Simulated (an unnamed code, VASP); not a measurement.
**TePb in two plane-wave programs**

One calculation is typed for both programs; each brings its own data sets and cutoff. How far apart do they land? The cell is taken from a series of runs on this material, whose earlier steps may have relaxed or scaled it; both programs get it as it stands.

Method: plane waves, with VASP 6.6.1 beside it; single point at PBEsol, in the unnamed code.

## Step 1: Set-up

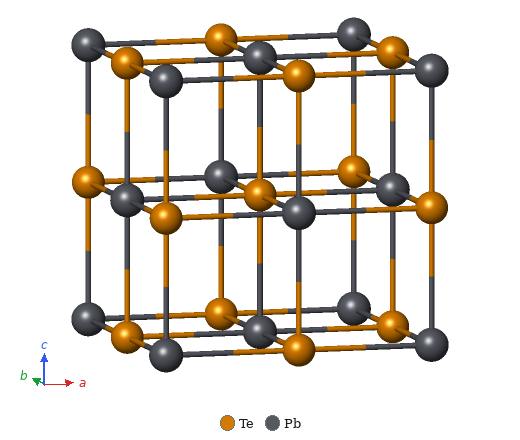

The starting structure, seen slightly off an axis (tellurium orange, lead dark grey). This picture shows the conventional cell, with its axes. Some periodic images of atoms are drawn too.

Coordinates:

```xyz
2
Lattice="0.0000 3.1991 3.1991 3.1991 0.0000 3.1991 3.1991 3.1991 0.0000" Properties=species:S:1:pos:R:3 pbc="T T T"
Te    3.1991    3.1991    3.1991
Pb    0.0000    0.0000    0.0000
```

## Step 2: VASP: single point, PBEsol

With cell and atoms fixed, the geometry can't cause a difference; cores, projectors, grids and the points listed under the comparison can.

Lines of VASP's logs that name or quote its potential files are left out.

INCAR reads:

```
SYSTEM = TePb
PREC = Accurate
ENCUT = 520
EDIFF = 1E-06
NELM = 100
ISMEAR = 0
SIGMA = 0.05
LREAL = .FALSE.
ALGO = Normal
GGA = PS
NBANDS = 17
LORBIT = 11
LWAVE = .FALSE.
LCHARG = .FALSE.
KPAR = 2
ISIF = 2
```

POSCAR reads:

```
TePb
1.0
    0.0000000000      3.1991453600      3.1991453600
    3.1991453600      0.0000000000      3.1991453600
    3.1991453600      3.1991453600      0.0000000000
Te Pb
1 1
Direct
    0.5000000000      0.5000000000      0.5000000000
    0.0000000000      0.0000000000      0.0000000000
```

KPOINTS reads:

```
Automatic mesh
0
Gamma
9 9 9
0 0 0
```

PAW data sets: Te_GW and Pb_d_GW (PBE family, release 64).

Run with:

```console
mpirun -np 2 vasp_std
```

Numbers of over 12 decimals in the logs are rounded to 6 here.

The log of the run:

```text
[banner, memory and clock lines left out]
running    2 mpi-ranks, on    1 nodes
 distrk:  each k-point on    1 cores,    2 groups
 distr:  one band on    1 cores,    1 groups

 POSCAR found type information on POSCAR TePb
 POSCAR found :  2 types and       2 ions
|                                                                             |
|               ----> ADVICE to this user running VASP <----                  |
|                                                                             |
|     You enforced a specific xc type in the INCAR file but a different       |
|     [... a line on the potential file left out ...]
|     I HOPE YOU KNOW WHAT YOU ARE DOING!                                     |
|                                                                             |

 LDA part: xc-table for (Slater+PW92), standard interpolation
 POSCAR, INCAR and KPOINTS ok, starting setup
 FFT: planning ... GRIDC
 FFT: planning ... GRID_SOFT
 FFT: planning ... GRID
 WAVECAR not read
 entering main loop
       N       E                     dE             d eps       ncg     rms          rms(c)
DAV:   1     0.166888733220E+03    0.16689E+03   -0.10501E+04  1433   0.182E+03
DAV:   2    -0.466213968456E+00   -0.16735E+03   -0.16310E+03  1489   0.421E+02
DAV:   3    -0.819674827397E+01   -0.77305E+01   -0.76172E+01  1919   0.989E+01
DAV:   4    -0.836088801715E+01   -0.16414E+00   -0.16401E+00  1595   0.115E+01
DAV:   5    -0.836730625301E+01   -0.64182E-02   -0.64179E-02  2162   0.271E+00    0.130E+00
DAV:   6    -0.826381912383E+01    0.10349E+00   -0.29854E-01  1870   0.594E+00    0.570E-01
DAV:   7    -0.825773217463E+01    0.60869E-02   -0.66672E-02  1771   0.156E+00    0.260E-01
DAV:   8    -0.825828061493E+01   -0.54844E-03   -0.67873E-03  1647   0.154E+00    0.522E-02
DAV:   9    -0.825811185035E+01    0.16876E-03   -0.15068E-03  1668   0.675E-01    0.179E-02
DAV:  10    -0.825811020838E+01    0.16420E-05   -0.97709E-05  1736   0.733E-02    0.602E-03
DAV:  11    -0.825811122776E+01   -0.10194E-05   -0.11938E-05  1845   0.341E-02    0.181E-03
DAV:  12    -0.825811099296E+01    0.23480E-06   -0.51159E-07   789   0.630E-03
   1 F= -.82581110E+01 E0= -.82581110E+01  d E =-.418473E-29
```

Parts of OUTCAR (step 2):

```text
ion  position               nearest neighbor table
   1  0.500  0.500  0.500-   2 3.20   2 3.20   2 3.20   2 3.20   2 3.20   2 3.20
   2  0.000  0.000  0.000-   1 3.20   1 3.20   1 3.20   1 3.20   1 3.20   1 3.20

  LATTYP: Found a face centered cubic cell.
 ALAT       =     6.3982907200

 Subroutine GETGRP returns: Found 48 space group operations
 (whereof 48 operations were pure point group operations)

The static configuration has the point symmetry O_h .

 Found     35 irreducible k-points:

   k-points           NKPTS =     35   k-points in BZ     NKDIM =     35   number of bands    NBANDS=     17

   dimension x,y,z NGX =    36 NGY =   36 NGZ =   36
   dimension x,y,z NGXF=    72 NGYF=   72 NGZF=   72

   ENCUT  =  520.0 eV  38.22 Ry    6.18 a.u.   8.41  8.41  8.41*2*pi/ulx,y,z

   NELECT =      22.0000    total number of electrons

 k-points in reciprocal lattice and weights: Automatic mesh
   0.00000000  0.00000000  0.00000000       0.001
   0.11111111  0.00000000  0.00000000       0.011
   0.22222222  0.00000000  0.00000000       0.011
   0.33333333  0.00000000  0.00000000       0.011
   0.44444444  0.00000000  0.00000000       0.011
   0.11111111  0.11111111  0.00000000       0.008
   0.22222222  0.11111111  0.00000000       0.033
   0.33333333  0.11111111  0.00000000       0.033
   0.44444444  0.11111111  0.00000000       0.033
[...]
-0.33333333  0.44444444  0.11111111       0.033
  -0.33333333  0.44444444  0.22222222       0.033

 average (electrostatic) potential at core
       1 -89.5038       2 -50.8347

 E-fermi :   4.5291

 k-point     1 :       0.0000    0.0000    0.0000
  band No.  band energies     occupation
    ...
      7      -8.0734      2.00000
      8      -1.3255      2.00000
      9       2.7651      2.00000
     10       2.7651      2.00000
     11       2.7651      2.00000
     12       8.3046      0.00000
     13       8.3046      0.00000
     14       8.3046      0.00000
     15       9.9294      0.00000
     16       9.9294      0.00000
    ...

 k-point     2 :       0.1111    0.0000    0.0000
  band No.  band energies     occupation
    ...
      7      -7.9626      2.00000
      8      -1.7141      2.00000
      9       2.7978      2.00000
     10       2.7978      2.00000
     11       2.9899      2.00000
     12       7.6235      0.00000
     13       7.7912      0.00000
     14       7.7912      0.00000
     15       9.7390      0.00000
     16      10.1732      0.00000
    ...

 k-point     3 :       0.2222    0.0000    0.0000
  band No.  band energies     occupation
    ...
      7      -7.6397      2.00000
      8      -2.6106      2.00000
      9       2.8998      2.00000
     10       2.8998      2.00000
     11       3.4210      2.00000
     12       6.5268      0.00000
     13       6.8456      0.00000
     14       6.8456      0.00000
     15       9.8989      0.00000
     16      10.8344      0.00000
    ...

  Total        0.3630807      0.3630807      0.3630807      0.0000000     -0.0000000      0.0000000
  in kB        8.8834538      8.8834538      8.8834538      0.0000000     -0.0000000      0.0000000
  external PRESSURE =       8.8834538 kB  Pullay stress =       0.0000000 kB

  energy-cutoff  :      520.00
  volume of cell :       65.48
      direct lattice vectors                 reciprocal lattice vectors
     0.000000000  3.199145360  3.199145360    -0.156291742  0.156291742  0.156291742
     3.199145360  0.000000000  3.199145360     0.156291742 -0.156291742  0.156291742
     3.199145360  3.199145360  0.000000000     0.156291742  0.156291742 -0.156291742

 POSITION                                       TOTAL-FORCE (eV/Angst)
 -----------------------------------------------------------------------------------
      3.19915      3.19915      3.19915         0.000000     -0.000000     -0.000000
      0.00000      0.00000      0.00000        -0.000000      0.000000      0.000000
 -----------------------------------------------------------------------------------
    total drift:                               -0.000000      0.000000      0.000000

  FREE ENERGIE OF THE ION-ELECTRON SYSTEM (eV)
  ---------------------------------------------------
  free  energy   TOTEN  =        -8.2581109930 eV

  energy  without entropy=       -8.2581109930  energy(sigma->0) =       -8.25811099

 total charge
# of ion       s       p       d       f       tot
--------------------------------------------------
    1        1.601   2.568   0.043   0.000   4.212
    2        3.484   0.596   9.837   0.013  13.929
--------------------------------------------------
tot          5.085   3.163   9.880   0.013  18.141

[... 3 further parts left out ...]
```

The run ends at a pressure of 0.89 GPa.

## Step 3: unnamed code: single point, PBEsol

The unnamed code runs on its default PAW (the set named soft_2) files.

The same cell, functional, mesh and smearing now go to the unnamed code, which takes its cutoff from its data sets.

input.yaml reads:

```yaml
crystal:
  lattice:
    - [0.0, 3.19914536, 3.19914536]
    - [3.19914536, 0.0, 3.19914536]
    - [3.19914536, 3.19914536, 0.0]
  atoms:
    - { symbol: Te, position: [0.5, 0.5, 0.5] }
    - { symbol: Pb, position: [0.0, 0.0, 0.0] }
hamiltonian:
  xc: pbesol
  pseudopotentials: { kind: paw }
kpoints:
  mp_grid: { grid: [9, 9, 9] }
scf:
  occupations: { method: gaussian, width: 0.05 }
  n_extra_bands: 4
output:
  forces: true
  stress: true
  eigenvalues: true
  write_density: true
  write_potential: true
  elf: true
  volumetric_format: npy
```

Run with:

```console
dft run input.yaml --threads 2 --pin off --max-ram 4608MiB --backend cpu --events-out ev --progress --plain --runs-dir out
```

The log of the run:

```text
scf.n_extra_bands = 4 over 15 filled bands (N_el = 30.0): the run solves 19 bands
Engine: dft, aarch64-unknown-linux-gnu
Pseudopotentials: kind: paw
Pseudopotential: Te, paw, valence charge 16, recommended cutoff 420 eV (normal), Te.paw
Pseudopotential: Pb, paw, valence charge 14, recommended cutoff 420 eV (normal), Pb.paw
Functional definition: PBEsol
  exchange = pbesol_x
  correlation = pbesol_c
Crystal: 2 atoms, lattice volume = 65.484 Å³
Basis set: ecut = 420 eV, 1243 PW (Γ), exchange–correlation on 64×64×64 points (8 copies of the dense FFT grid, shifted against one another)
Bands: 19, of which v1, the nominal top of the filled ones, is band 15 counted from 1 (14 counted from 0)
Symmetry: 48 space group operations
Space group: Fm-3m (ITA 225), of the structure as read, at distance tolerance 4.0e-5 Å
k-points: 35 of 729
Non-local potential: Te, projectors of the file, l = 0: 2, l = 1: 2, l = 2: 2, l = 3: 2
Non-local potential: Pb, projectors of the file, l = 0: 2, l = 1: 2, l = 2: 2, l = 3: 2
PAW form: soft (Blöchl's): semilocal exchange-correlation on the pseudo side does not see the compensation charge
PAW frozen core: Te, regenerated for the run's functional, and the local potential with it (the file was generated under x = pbe(κ = 0.804, μ = 0.219515), c = pbe(β = 0.066725))
PAW frozen core: Pb, regenerated for the run's functional, and the local potential with it (the file was generated under x = pbe(κ = 0.804, μ = 0.219515), c = pbe(β = 0.066725))
PAW one-centre angular grid: Te, 590 points (default); XC on 64 Gauss nodes
PAW one-centre angular grid: Pb, 590 points (default); XC on 64 Gauss nodes
Initial density: superposition of atomic densities (neutral atoms: chi_scale 0, normalization atom), corrected by the library's trained network
Initial wavefunctions: pseudopotential atomic-orbital guess
Functional: x = pbesol(κ = 0.804, μ = 0.123457), c = pbesol(β = 0.046)
SCF iter   1: F=—  HF=-18657.189791 eV  |F-HF|=—  |Δ(HF+E_count)|=         —  Δρ=2.15e-3  dr2=4.75e-3  ethr=1.77e-3  ⟨swp⟩=6.6  Hψ=3488  notcnv=0
preconditioner: auto → none  [insulator: Δε(μ)=0.788 eV  Ē_g=14.733 eV  σ=0.050 eV  W_gap=1.00  n_scr=14 (ndim 8)  ℏωp=20.5 eV  f_vac=0.012  D(μ)=0.00/eV (n_scr^D=0)  ε∞_Penn≈2.9]
SCF iter   2: F=—  HF=-18657.186313 eV  |F-HF|=—  |Δ(HF+E_count)|=   3.48e-3  Δρ=8.45e-4  dr2=4.61e-4  ethr=1.58e-5  ⟨swp⟩=2.3  Hψ=1494  notcnv=0
SCF iter   3: F=—  HF=-18657.186246 eV  |F-HF|=—  |Δ(HF+E_count)|=   6.72e-5  Δρ=2.98e-4  dr2=5.04e-5  ethr=1.54e-6  ⟨swp⟩=2.0  Hψ=1010  notcnv=0
SCF iter   4: F=—  HF=-18657.186261 eV  |F-HF|=—  |Δ(HF+E_count)|=   1.59e-5  Δρ=1.15e-4  dr2=5.31e-6  ethr=1.68e-7  ⟨swp⟩=2.0  Hψ=819  notcnv=0
SCF iter   5: F=—  HF=-18657.186265 eV  |F-HF|=—  |Δ(HF+E_count)|=   3.62e-6  Δρ=1.39e-5  dr2=1.46e-7  ethr=1.77e-8  ⟨swp⟩=2.1  Hψ=1055  notcnv=0
SCF iter   6: F=-18657.186265 eV  HF=-18657.186265 eV  |F-HF|=2.58e-9  |Δ(HF+E_count)|=   8.79e-8  Δρ=2.36e-6  dr2=3.29e-9  ethr=3.33e-10  ⟨swp⟩=9.9  Hψ=5031  notcnv=0
SCF 1 converged in 6 iterations: F = -18657.186265 eV  dr2 = 3.29e-9
  greatest PAW one-centre occupation: 0.998 electrons in one spin orbital (limit 2), on the Te atom at site 0 (counted from 0), in its partial waves of l = 2
SCF converged after 6 iterations
Free energy (F): -18657.186265 eV
Harris-Foulkes:  -18657.186265 eV  (|F-HF|=2.58e-9)
Internal energy: -18657.186265 eV  (E = F + TS)
E sigma→0 (E₀):  -18657.186265 eV
Fermi energy:    9.344841 eV
--- Per-component energies (eV) ---
  E_band       = -308.713399
  E_kinetic    = 469.477795
  E_local      = -2344.389612  (includes V_loc(G=0)·N_el)
  E_nonlocal   = 44.331666
  E_hartree    = 1236.562719
  E_xc         = -343.162405
  E_vxc        = -237.811200  (∫ρ·V_xc dr)
  E_paw        = -14839.116884  (= ΣΔE_a)
  E_vpaw       = -713.450815  (= ΣTr[D̂ρ^β])
  E_aug_tail   = -0.000127  (compensation charges beyond the density's cutoff)
  E_ewald      = -2881.326349
  E_core_change = 0.436932  (= ΣΔE_core)
  E_smearing   = -0.000000  (= −TS)
  E_closure    = 0.000000  (closes the sum)
  Σ components = -18657.186265   (vs F -18657.186265, Δ=0.00e0)
--- Forces (eV/Å), atoms counted from 1 ---
  atom   1  Te     0.00000000    -0.00000000    -0.00000000
  atom   2  Pb    -0.00000000     0.00000000     0.00000000
  max |Σ_I F_I| component: 3.50e-29 eV/Å
--- Stress (GPa, compression-positive) ---
        0.969078       0.000000       0.000000
       -0.000000       0.969078       0.000000
       -0.000000      -0.000000       0.969078
  P = ⅓ Tr σ = 0.9691 GPa (9.691 kbar)
--- Band table (eV; the first three rows and the last of 35) ---
  k-point 0: bands = [... 11 lower, 3.4788, 7.5628, 7.5628, 7.5628, 13.1043, 13.1043, 13.1043, 14.7276]
  k-point 1: bands = [... 11 lower, 3.0907, 7.5952, 7.5952, 7.7879, 12.4236, 12.5914, 12.5914, 14.5372]
  k-point 2: bands = [... 11 lower, 2.1957, 7.6966, 7.6966, 8.2197, 11.3272, 11.6471, 11.6471, 14.6962]
  k-point 34: bands = [... 11 lower, 0.9018, 5.0713, 5.1898, 8.4811, 10.7313, 13.8602, 14.3458, 15.5603]
```

The job ended after 3.4 s (2 threads of Arm Neoverse N1, shared host; peak memory 0.35 GiB).

Reading the cycles: dr2 is the Hartree energy of the density residual (eV), the measure of convergence; HF is the Harris–Foulkes estimate of the energy, which meets the free energy F at convergence.

The run ends at a pressure of 0.97 GPa.

## Step 4: Comparison

Known differences besides the PAW data sets themselves: the data sets hold 30 valence electrons in the unnamed code (default PAW (the set named soft_2) files) and 22 in VASP; the cutoff is 420 eV in the unnamed code and 520 eV in VASP; the unnamed code makes its cores anew for this functional, VASP keeps those of its PBE data sets; VASP leaves aspherical gradient terms in its spheres out (LASPH is not set), the unnamed code keeps them. Total energies have different zeros and are not compared.

Both answers:

| quantity | unnamed code | VASP | difference |
| --- | --- | --- | --- |
| pressure (GPa) | 0.97 | 0.89 | +0.08 |
| gap on the k mesh (eV) | 0.801 | 0.802 | -0.001 |

The unnamed code's pressure holds a Pulay correction of 0.02 GPa; VASP's holds none.

## Step 5: Outcome

```yaml
difference_in_gap_on_the_k_mesh_single_point_pbesol: -0.0013 eV
```

What this shows: The difference in gap on the k mesh is -0.0013 eV (single point, PBEsol), within the 0.08 eV picked in this series as the mark of a large difference. How closely two codes agree says nothing of how well the functional describes the real material.

[Lines on the potential files, build, host, timing and source positions are cut from VASP's logs without a mark.]

[Logs are printed without paths, hosts, clocks, repeated set-up lines and the standing remarks that a program may print on its own settings, such as how far it seeks lower states.]

[Hosts, paths, dates, database ids (printed as entryN), source tags and the programs' standing remarks are cut or masked in the printed files.]
